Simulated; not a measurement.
# BeCo: further runs on the relaxed cell

The task, for BeCo: relax it again with other functionals.

Program: an electronic-structure code. Level of theory: DFT PBE, scalar-relativistic, plane waves, PAW. These are calculated values, not measurements.

1 further run of the same task is left out (set aside as unsound or not needed).

## Step 1: Starting point

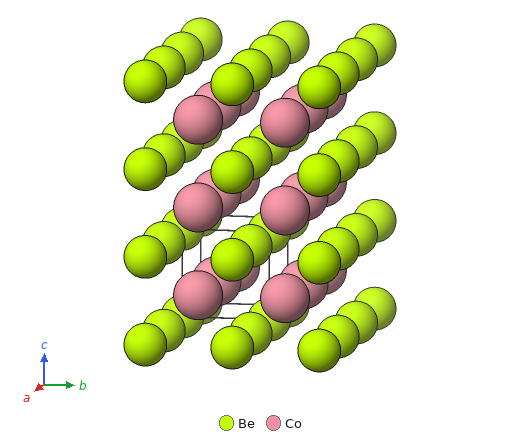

The starting structure, seen slightly off an axis (beryllium green, cobalt pink). 3×2×3 cells are drawn. Atoms on the faces are drawn again on the opposite ones.

As a file:

```cif
data_structure
_symmetry_space_group_name_H-M 'P 1'
_symmetry_Int_Tables_number 1
_cell_length_a 2.5928
_cell_length_b 2.5928
_cell_length_c 2.5928
_cell_angle_alpha 90.000
_cell_angle_beta 90.000
_cell_angle_gamma 90.000
_cell_volume 17.43
loop_
_atom_site_label
_atom_site_type_symbol
_atom_site_fract_x
_atom_site_fract_y
_atom_site_fract_z
_atom_site_occupancy
Be1 Be 0.00000 0.00000 0.00000 1
Co1 Co 0.50000 0.50000 0.50000 1
```

It is the result of an earlier relaxation at this level (volume 8.72 Å³/atom; gap on the mesh: none (metal), site moments up to 0.4 μB).

## Step 2: The cell under PBEsol

The input, input.yaml:

```yaml
crystal:
  lattice:
    - [2.5928033935, 0.0, 0.0]
    - [0.0, 2.5928033935, 0.0]
    - [0.0, 0.0, 2.5928033935]
  atoms:
    - { symbol: Be, position: [0.0, 0.0, 0.0] }
    - { symbol: Co, position: [0.5, 0.5, 0.5], spin: 0.47 }
basis:
  ecutwfc: 420
kpoints:
  mp_grid: { grid: [16, 16, 16] }
hamiltonian:
  xc: pbesol
scf:
  occupations: { method: gaussian, width: 0.1 }
output:
  forces: true
  stress: true
  eigenvalues: true
  populations: true
magnetization:
  spin_polarized: true
relax:
  adjacent_minimum: "off"
  f_tol: 0.005
  max_steps: 50
  cell: { stress_tol: 0.05 }
```

On the command line:

```bash
dft run input.yaml --threads 1 --pin off --max-ram 2560MiB --backend cpu --events-out ev --progress --plain --runs-dir out
```

Log:

```text
Warning: RAYON_NUM_THREADS=1 ignored (pool sized by the plan → 1); use --threads N
Engine: dft, aarch64-unknown-linux-gnu
Pseudopotentials: kind: paw
Pseudopotential: Be, paw, valence charge 2, recommended cutoff 420 eV (normal), Be.paw
Pseudopotential: Co, paw, valence charge 17, recommended cutoff 420 eV (normal), Co.paw
Functional definition: PBEsol
  exchange = pbesol_x
  correlation = pbesol_c
Crystal: 2 atoms, lattice volume = 17.430 Å³
Basis set: ecut = 420 eV, 341 PW (Γ), exchange–correlation on 36×36×36 points (8 copies of the dense FFT grid, shifted against one another)
Bands: 14, of which v1, the nominal top of the filled ones, is band 10 counted from 1 (9 counted from 0)
Symmetry: 48 space group operations
Space group: Pm-3m (ITA 221), of the structure as read, at distance tolerance 2.6e-5 Å
Magnetic group: BNS 221.92 (UNI 1594), of the structure as read, at distance tolerance 2.6e-5 Å
k-points: 165 of 4096
Non-local potential: Be, projectors of the file, l = 0: 2, l = 1: 2, l = 2: 1
Non-local potential: Co, projectors of the file, l = 0: 3, l = 1: 2, l = 2: 3, l = 3: 1
PAW form: soft (Blöchl's): semilocal exchange-correlation on the pseudo side does not see the compensation charge
PAW frozen core: Be, regenerated for the run's functional, and the local potential with it (the file was generated under x = pbe(κ = 0.804, μ = 0.2195149727645171), c = pbe(β = 0.06672455060314922))
PAW frozen core: Co, regenerated for the run's functional, and the local potential with it (the file was generated under x = pbe(κ = 0.804, μ = 0.2195149727645171), c = pbe(β = 0.06672455060314922))
PAW one-centre angular grid: Be, 110 points (default); XC on 64 Gauss nodes
PAW one-centre angular grid: Co, 590 points (default); XC on 64 Gauss nodes
Initial density: superposition of atomic densities (chi_scale 0.1, normalization cell)
Starting moments: Σ|m| = 0.47 μB on 1 of 2 sites
Initial wavefunctions: pseudopotential atomic-orbital guess
Functional: x = pbesol(κ = 0.804, μ = 0.12345679012345678), c = pbesol(β = 0.046)
SCF iter   1: F=—  HF=-5184.266886 eV  |F-HF|=—  |Δ(HF+E_count)|=         —  Δρ=1.04e-1 (↑9.11e-2 ↓1.04e-1)  dr2=4.31e0  dr2_m=1.18e-2  M=0.472 μB ∫|m|=0.509 μB  β_m=0.30  ethr=3.10e-3  ⟨swp⟩=4.6  Hψ=22719  notcnv=0
Mixer restart at iter 1: flushing history
preconditioner: auto → none  [metal: Δε(μ)=0.002 eV  Ē_g=9.572 eV  σ=0.100 eV  W_gap=0.01  n_scr=6 (ndim 8)  ℏωp=29.5 eV  f_vac=0.000  D(μ)=2.18/eV (n_scr^D=26)  sad-step TF]
SCF iter   2: F=—  HF=-5182.751482 eV  |F-HF|=—  |Δ(HF+E_count)|=    1.52e0  Δρ=1.85e-2 (↑1.62e-2 ↓1.85e-2)  dr2=8.69e-2  dr2_m=1.91e-2  M=0.503 μB ∫|m|=0.543 μB  β_m=0.31  ethr=3.10e-3  ⟨swp⟩=2.9  Hψ=11560  notcnv=0  defer=59
SCF iter   3: F=—  HF=-5183.098865 eV  |F-HF|=—  |Δ(HF+E_count)|=         —  Δρ=2.86e-2 (↑2.86e-2 ↓6.13e-3)  dr2=5.61e-2  dr2_m=3.23e-2  M=0.545 μB ∫|m|=0.605 μB  β_m=0.31  ethr=4.57e-4  ⟨swp⟩=2.9  Hψ=8871  notcnv=0  defer=53
Mixer restart at iter 3: flushing history
SCF iter   4: F=—  HF=-5183.480634 eV  |F-HF|=—  |Δ(HF+E_count)|=   3.82e-1  Δρ=1.19e-2 (↑1.19e-2 ↓3.61e-3)  dr2=8.46e-3  dr2_m=6.51e-3  M=0.515 μB ∫|m|=0.579 μB  β_m=0.43  ethr=2.95e-4  ⟨swp⟩=2.8  Hψ=8952  notcnv=0  defer=53
SCF iter   5: F=—  HF=-5183.817322 eV  |F-HF|=—  |Δ(HF+E_count)|=   3.37e-1  Δρ=1.60e-2 (↑9.07e-3 ↓1.60e-2)  dr2=7.80e-2  dr2_m=2.31e-3  M=0.455 μB ∫|m|=0.525 μB  β_m=0.71  ethr=4.45e-5  ⟨swp⟩=2.0  Hψ=11283  notcnv=0  defer=61  recentre
SCF iter   6: F=—  HF=-5183.937162 eV  |F-HF|=—  |Δ(HF+E_count)|=   1.20e-1  Δρ=1.65e-2 (↑6.81e-3 ↓1.65e-2)  dr2=6.73e-2  dr2_m=4.26e-3  M=0.434 μB ∫|m|=0.505 μB  β_m=0.86  ethr=4.45e-5  ⟨swp⟩=2.0  Hψ=7974  notcnv=0  defer=61
SCF iter   7: F=—  HF=-5183.980323 eV  |F-HF|=—  |Δ(HF+E_count)|=   4.32e-2  Δρ=6.03e-3 (↑9.87e-4 ↓6.03e-3)  dr2=5.61e-3  dr2_m=1.28e-3  M=0.418 μB ∫|m|=0.487 μB  β_m=0.93  ethr=4.45e-5  ⟨swp⟩=2.0  Hψ=9719  notcnv=0  defer=58
SCF iter   8: F=—  HF=-5183.981234 eV  |F-HF|=—  |Δ(HF+E_count)|=   9.12e-4  Δρ=3.60e-3 (↑9.55e-4 ↓3.60e-3)  dr2=2.52e-3  dr2_m=3.15e-4  M=0.414 μB ∫|m|=0.482 μB  β_m=0.96  ethr=2.95e-5  ⟨swp⟩=1.0  Hψ=6381  notcnv=0  defer=56
SCF iter   9: F=—  HF=-5183.981475 eV  |F-HF|=—  |Δ(HF+E_count)|=   2.40e-4  Δρ=4.41e-4 (↑4.41e-4 ↓2.54e-4)  dr2=6.08e-5  dr2_m=1.48e-6  M=0.411 μB ∫|m|=0.477 μB  β_m=0.98  ethr=1.32e-5  ⟨swp⟩=2.1  Hψ=6116  notcnv=0  defer=53
SCF iter  10: F=—  HF=-5183.981475 eV  |F-HF|=—  |Δ(HF+E_count)|=   5.40e-7  Δρ=3.12e-5 (↑1.95e-5 ↓3.12e-5)  dr2=1.12e-7  dr2_m=3.21e-8  M=0.410 μB ∫|m|=0.477 μB  β_m=0.87  ethr=3.20e-7  ⟨swp⟩=2.2  Hψ=6141  notcnv=0  defer=54
SCF iter  11: F=—  HF=-5183.981475 eV  |F-HF|=—  |Δ(HF+E_count)|=   5.29e-8  Δρ=1.02e-5 (↑7.38e-6 ↓1.02e-5)  dr2=1.35e-8  dr2_m=1.59e-9  M=0.410 μB ∫|m|=0.477 μB  β_m=0.94  ethr=5.92e-10  ⟨swp⟩=2.2  Hψ=6247  notcnv=0  defer=55
SCF iter  12: F=-5183.981475 eV  HF=-5183.981475 eV  |F-HF|=1.89e-10  |Δ(HF+E_count)|=   1.34e-9  Δρ=9.98e-7 (↑9.98e-7 ↓3.35e-7)  dr2=1.53e-10  dr2_m=4.47e-11  M=0.410 μB ∫|m|=0.477 μB  ethr=7.08e-11  ⟨swp⟩=2.0  Hψ=14625  notcnv=0
SCF 1 converged in 12 iterations: F = -5183.981475 eV  dr2 = 1.53e-10
relax step   1: F+E_penalty+E_count = -5183.98147512 eV  Δ(F+E_penalty+E_count) = +0.000e0 eV  max|allowed force component| = 3.392e-29 eV/Å  Δτ_max = 0.0000 Å  P = -6.233 GPa  Ω = 17.430 Å³  (12 SCF iters, dr2 threshold 1.00e-7 eV, accepted)
[... 16 lines left out ...]
relax step   2: F+E_penalty+E_count = -5183.98957713 eV  Δ(F+E_penalty+E_count) = -8.102e-3 eV  max|allowed force component| = 5.144e-30 eV/Å  Δτ_max = 0.0000 Å  P = -3.220 GPa  Ω = 17.164 Å³  energy of the carried Pulay correction = +2.050e-4 eV  (9 SCF iters, dr2 threshold 2.00e-7 eV, accepted)
[... 14 lines left out ...]
relax step   3: F+E_penalty+E_count = -5183.99247091 eV  Δ(F+E_penalty+E_count) = -2.894e-3 eV  max|allowed force component| = 1.076e-29 eV/Å  Δτ_max = 0.0000 Å  P = +0.157 GPa  Ω = 16.888 Å³  energy of the carried Pulay correction = +4.207e-4 eV  (9 SCF iters, dr2 threshold 2.00e-7 eV, accepted)
[... 12 lines left out ...]
relax step   4: F+E_penalty+E_count = -5183.99246704 eV  Δ(F+E_penalty+E_count) = +3.870e-6 eV  max|allowed force component| = 8.388e-29 eV/Å  Δτ_max = 0.0000 Å  P = -0.001 GPa  Ω = 16.900 Å³  energy of the carried Pulay correction = +4.108e-4 eV  (8 SCF iters, dr2 threshold 6.20e-8 eV, accepted)
[... 14 lines left out ...]
relax step   5: F+E_penalty+E_count = -5183.99213586 eV  Δ(F+E_penalty+E_count) = +3.312e-4 eV  max|allowed force component| = 9.230e-29 eV/Å  Δτ_max = 0.0000 Å  P = -0.041 GPa  Ω = 16.900 Å³  stress off target by 4.12e-2 GPa  SCF on the basis re-selected at this cell (its energy is not comparable with the rows above)  (10 SCF iters)
basis re-selected at this cell: Δ(F+E_penalty+E_count) = +3.312e-4 eV, ΔP = -0.040 GPa vs the last step (what re-selecting the basis moved, of the pressure what is left beyond the Pulay correction that the steps carried, after the strain that the cell walked since its last selection, with what the two solves' SCF thresholds leave and, on support functions, any second-order correction that the steps lacked; it is no measure of the basis error at this ecutwfc). This SCF's stress stands 4.12e-2 GPa from its target on what of the cell is left free (relax.cell.stress_tol is 5.00e-2 GPa) and its largest allowed force component is 9.23e-29 eV/Å (relax.f_tol is 5.00e-3 eV/Å): within both
SCF converged after 10 iterations
Magnetization: 0.3951 μB (9.6976 up, 9.3024 down)
Absolute magnetization: 0.4548 μB (∫|ρ↑−ρ↓|, with the PAW one-centre terms)
Spin contamination: 0.0024 ħ² per cell (⟨S²⟩ above its minimum at these occupations)
Per-site moments (μB) at R_I (Å): [(-0.018161162178582338, 0.9167560808864278), (0.415146842159795, 0.9167560808864278)]
Free energy (F): -5183.992136 eV
Harris-Foulkes:  -5183.992136 eV  (|F-HF|=2.73e-12)
Internal energy: -5183.983994 eV  (E = F + TS)
E sigma→0 (E₀):  -5183.988065 eV
Entropy (-TS):   -0.008142 eV (-4.071 meV/atom)
Fermi energy:    15.119347 eV
--- Per-component energies (eV) ---
  E_band       = -274.210818
  E_kinetic    = 479.800531
  E_local      = -3342.045694  (includes V_loc(G=0)·N_el)
  E_nonlocal   = 460.397448
  E_hartree    = 1422.830184
  E_xc         = -179.119397
  E_vxc        = -227.627063  (∫ρ·V_xc dr)
  E_paw        = -1540.694939  (= ΣΔE_a)
  E_vpaw       = -490.396605  (= ΣTr[D̂ρ^β])
  E_aug_tail   = 0.000095  (compensation charges beyond the density's cutoff)
  E_ewald      = -2485.350172
  E_core_change = 0.197951  (= ΣΔE_core)
  E_smearing   = -0.008142  (= −TS)
  E_closure    = -0.000000  (closes the sum)
  Σ components = -5183.992136   (vs F -5183.992136, Δ=0.00e0)
--- Forces (eV/Å), atoms counted from 1 ---
  atom   1  Be    -0.00000000     0.00000000    -0.00000000
  atom   2  Co    -0.00000000     0.00000000     0.00000000
  max |Σ_I F_I| component: 1.86e-28 eV/Å
--- Stress (GPa, compression-positive) ---
       -0.041176       0.000000      -0.000000
        0.000000      -0.041176       0.000000
       -0.000000       0.000000      -0.041176
  P = ⅓ Tr σ = -0.0412 GPa (-0.412 kbar)
--- Band table (eV; the first three rows and the last of 330) ---
  k-point 0 ↑: bands = ["-79.3239", "-42.6845", "-42.6845", "-42.6845", "5.3136", "12.1309", "12.1309", "14.8730", "14.8730", "14.8730", "22.9676", "22.9676", "22.9676", "30.6365"]
  k-point 1 ↑: bands = ["-79.3234", "-42.6897", "-42.6841", "-42.6841", "5.3954", "12.1421", "12.1494", "14.8135", "14.8135", "14.8770", "22.5010", "23.1054", "23.1054", "30.6391"]
  k-point 2 ↑: bands = ["-79.3220", "-42.7043", "-42.6828", "-42.6828", "5.6375", "12.1670", "12.2024", "14.6509", "14.6509", "14.8882", "21.4007", "23.5028", "23.5028", "30.6468"]
  k-point 164 ↓: bands = ["-78.7970", "-42.3133", "-42.3133", "-42.3133", "11.1721", "11.1721", "11.1721", "16.0488", "16.0488", "21.9518", "21.9518", "21.9518", "22.7886", "22.7886"]
--- Relaxed structure (4 steps of the walk, 4 accepted, 1 SCFs on fresh bases) ---
  F+E_penalty+E_count = -5183.99213586 eV   max|allowed force component| = 9.230e-29 eV/Å   (the final SCF, on the basis selected at the relaxed cell)
  cell:  # Å, volume = 16.9004 Å³
    - [2.566251491301845, 7.3827314534844035e-34, 2.8888949165808534e-34]
    - [6.7407548053553255e-34, 2.566251491301845, 1.0030885127016853e-36]
    - [9.629649721936178e-35, 1.0030885127016853e-36, 2.566251491301845]
  atoms:
    - { symbol: Be, position: [3.7139914835317625e-35, -3.094992902939792e-35, 4.222319470879554e-48] }
    - { symbol: Co, position: [0.49999999999999994, 0.49999999999999994, 0.49999999999999994] }
--- Löwdin populations: 2 sites ---
  site symbol       q [e]    m [muB]
     0     Be      1.0212    -0.0039
     1     Co     17.2352     0.4219
  spilling = 0.039139 (of n_electrons = 19.000000)
```

Wall time 39 s (1 thread of Arm Neoverse V1, shared host); peak memory 0.36 GiB.

Step by step:

| step | E - E(step 1) (eV/cell) | largest force component (eV/Å) | pressure (GPa) | volume (Å³) |
| --- | --- | --- | --- | --- |
| 1 | 0.0000 | 0.0000 | -6.23 | 17.43 |
| 2 | -0.0081 | 0.0000 | -3.22 | 17.16 |
| 3 | -0.0110 | 0.0000 | 0.16 | 16.89 |
| 4 | -0.0110 | 0.0000 | 0.00 | 16.90 |
| 5 | -0.0107 | 0.0000 | -0.04 | 16.90 |

Step 1 is the start. Step 5 repeats the geometry before it on a plane-wave basis chosen anew for that cell, so its energy need not be comparable with the rows above.

|  | before | after | change |
| --- | --- | --- | --- |
| a (Å) | 2.593 | 2.566 | -1.0 % |
| b (Å) | 2.593 | 2.566 | -1.0 % |
| c (Å) | 2.593 | 2.566 | -1.0 % |
| volume (Å³/atom) | 8.72 | 8.45 | -3.0 % |
| shortest distance (Å) | 2.245 | 2.222 | -1.0 % |
| space group (0.01 Å) | Pm-3m | Pm-3m | same |

The run keeps the 48 symmetry operations of the start, so it could not have lowered the symmetry.

Per atom:

```
atom  moment in the atom's sphere (μB)  Löwdin electrons
 Be1                             -0.02              1.02
 Co2                              0.42             17.24
```

The Löwdin counts miss 0.74 of the 19 electrons, which the atomic orbitals do not span, so they are no charges.

## Step 3: Variant: occupations.method tetrahedron, width left out

The input, input.yaml:

```yaml
crystal:
  lattice:
    - [2.5662514913, 0.0, 0.0]
    - [0.0, 2.5662514913, 0.0]
    - [0.0, 0.0, 2.5662514913]
  atoms:
    - { symbol: Be, position: [0.0, 0.0, 0.0] }
    - { symbol: Co, position: [0.5, 0.5, 0.5], spin: 0.47 }
basis:
  ecutwfc: 420
kpoints:
  mp_grid: { grid: [16, 16, 16] }
hamiltonian:
  xc: pbesol
scf:
  occupations: { method: tetrahedron }
output:
  forces: true
  eigenvalues: true
  stress: true
magnetization:
  spin_polarized: true
```

On the command line:

```bash
dft run input.yaml --threads 1 --pin off --max-ram 2560MiB --backend cpu --events-out ev --progress --plain --runs-dir out
```

Log (excerpt; [...] marks lines left out):

```text
Warning: output.forces, output.stress, relax.cell or npt_langevin: where a Kohn–Sham band that disperses or a degenerate level is filled in part under the method tetrahedron, the forces or the stress that this run publishes need not agree with its energy (scf.occupations.method in the [...]
Warning: RAYON_NUM_THREADS=1 ignored (pool sized by the plan → 1); use --threads N
[...]
[... 4 set-up lines as earlier in the session ...]
[...]
Crystal: 2 atoms, lattice volume = 16.900 Å³
Basis set: ecut = 420 eV, 341 PW (Γ), exchange–correlation on 36×36×36 points (8 copies of the dense FFT grid, shifted against one another)
Bands: 14, of which v1, the nominal top of the filled ones, is band 10 counted from 1 (9 counted from 0)
[... 2 set-up lines as earlier in the session ...]
[...]
SCF converged after 16 iterations
Magnetization: 0.3793 μB (9.6897 up, 9.3103 down)
Absolute magnetization: 0.4346 μB (∫|ρ↑−ρ↓|, with the PAW one-centre terms)
Spin contamination: 0.0045 ħ² per cell (⟨S²⟩ above its minimum at these occupations)
Per-site moments (μB) at R_I (Å): [(-0.01688848665331998, 0.9167560808857689), (0.39741121755228476, 0.9167560808857689)]
Free energy (F): -5183.986852 eV
[...]
E sigma→0 (E₀):  -5183.986852 eV
Entropy (-TS):   -0.000012 eV (-0.006 meV/atom)
Fermi energy:    15.109302 eV
[...]
--- Forces (eV/Å), atoms counted from 1 ---
  atom   1  Be    -0.00000000     0.00000000    -0.00000000
  atom   2  Co     0.00000000    -0.00000000     0.00000000
[...]
--- Stress (GPa, compression-positive) ---
       -0.136055       0.000000       0.000000
        0.000000      -0.136055      -0.000000
        0.000000       0.000000      -0.136055
  P = ⅓ Tr σ = -0.1361 GPa (-1.361 kbar)
--- Band table (eV; the first three rows and the last of 330) ---
  k-point 0 ↑: bands = ["-79.3101", "-42.6711", "-42.6711", "-42.6711", "5.3132", "12.1432", "12.1432", "14.8828", "14.8828", "14.8828", "22.9661", "22.9661", "22.9661", "30.6395"]
[...]
```

It took 10 s on 1 thread of Arm Neoverse V1, shared host; peak memory 0.34 GiB.

```
    run     ending        energy change  pressure (GPa)  gap (eV)  abs. moment (μB)  force (eV/Å)  cycles  time
 step 2  converged                    0             0.0      0.00              0.45          0.00       -  39 s
variant  converged  +0.6 meV/atom (σ→0)            -0.1      0.00              0.43          0.00      16  10 s
```

Changing the smearing moves the energy by +0.6 meV/atom (σ→0 values).

(Part 1 of 2 ends here.)
